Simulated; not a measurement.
# Bands of LaN along high-symmetry lines

LaN, tetragonal, space group P4/nmm (No. 129); a = 4.359 Å and c = 3.550 Å. These bands were computed with LDA (a plane-wave cutoff of 420 eV and 6 × 6 × 8 k-points). Dots are the computed points. Zero is the top of the valence band.

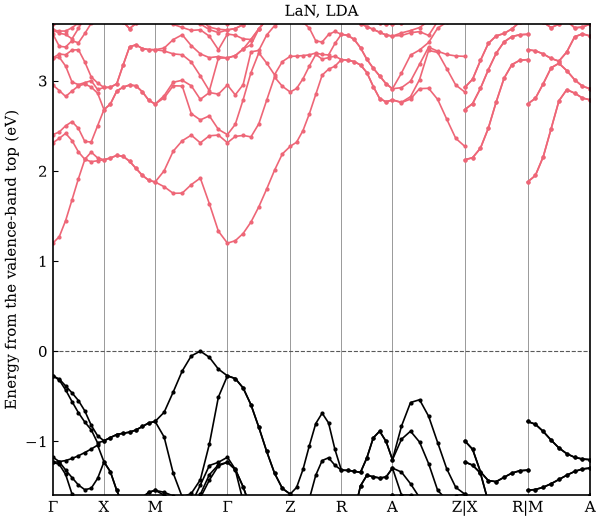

On the lines shown, the highest filled state is between Γ and M (about 38 % of the way from Γ), the lowest empty one at Γ. That makes an indirect gap of 1.20 eV. Vertical transitions start at 1.47 eV, at Γ. Gaps from LDA tend to fall short of measured ones, often by a third or more. LaN normally takes another structure (Fm3̄m).

| point | highest filled (eV) | lowest empty (eV) | difference (eV) |
| --- | --- | --- | --- |
| Γ | −0.27 | 1.20 | 1.47 |
| X | −0.99 | 2.12 | 3.12 |
| M | −0.78 | 1.88 | 2.66 |
| Z | −1.59 | 2.27 | 3.86 |
| R | −1.32 | 3.23 | 4.55 |
| A | −1.20 | 2.79 | 3.99 |

Wall times of the underlying runs (LDA, LaN, 4 atoms, k-mesh 6×6×8, cutoff 420 eV), all on 4 threads of Arm Neoverse V2, shared host:

| run | dense mesh | wall time |
| --- | --- | --- |
| relaxation of atoms | – | 4.8 s |
| SCF, dense-mesh levels and bands, from a saved state | 14×14×16 | 6.4 s |
